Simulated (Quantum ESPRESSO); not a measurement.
# Vibrational spectrum of crystalline LiCl

LiCl in the cubic space group Fm3̄m; a = 5.150 Å. The phonons were computed with PBE in Quantum ESPRESSO by density-functional perturbation theory on 4 × 4 × 4 wavevectors (a plane-wave cutoff of 1102 eV and 8 × 8 × 8 k-points), at the computed lattice constants.

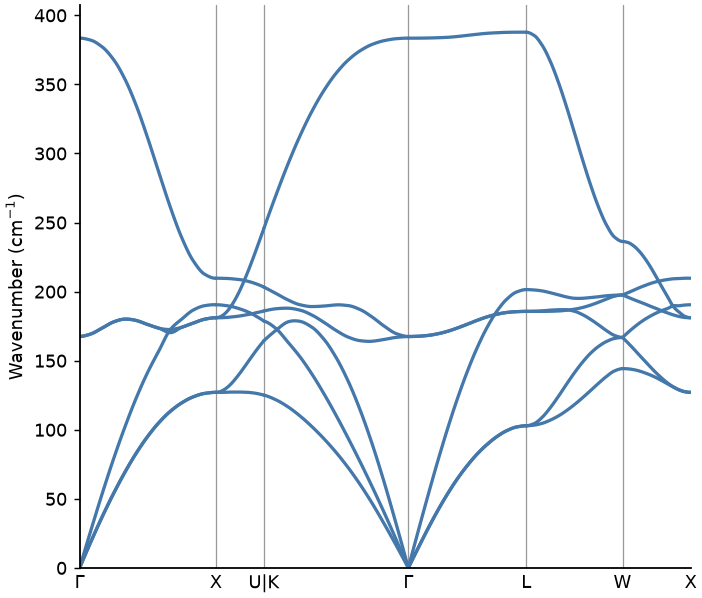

## Exercises

1. What is the highest frequency on the path, in cm⁻¹ and in meV?
2. How many atoms does the primitive cell hold, judging by the number of branches?
3. What do the slopes of the acoustic branches at Γ tell?
4. Which of the acoustic branches coincide along a line from Γ?

## Answers

1. 388 cm⁻¹, which is 48.1 meV.
2. Two: there are 6 branches, three for each atom.
3. The slopes of the acoustic branches next to Γ give speeds of sound towards X of 3.5 km/s for the two transverse waves and 5.1 km/s for the longitudinal one.
4. Along Γ–X, for example, the two lowest branches coincide: they are the transverse acoustic pair, which reaches 127 cm⁻¹ at X.

Measured cost of this study's runs, whether or not they are used above (PBE, LiCl, 2 atoms, k-mesh 8×8×8, cutoff 81 Ry), on shared hosts:

| program | run | q-mesh | hardware | wall time |
| --- | --- | --- | --- | --- |
| Quantum ESPRESSO's pw.x | SCF | – | 4 MPI ranks of Arm Neoverse V2 | 3.5 s |
| Quantum ESPRESSO's ph.x | phonons by linear response | 4×4×4 | 4 MPI ranks of Arm Neoverse V2 | 15 min |
| Quantum ESPRESSO's matdyn.x | phonon dispersion | 4×4×4 | 1 thread of Arm Neoverse V2 | 0.5 s |

Each time is that of one step. Some steps read the files of earlier runs, which need not all be listed here.

[This study's Quantum ESPRESSO runs used version 7.5.]
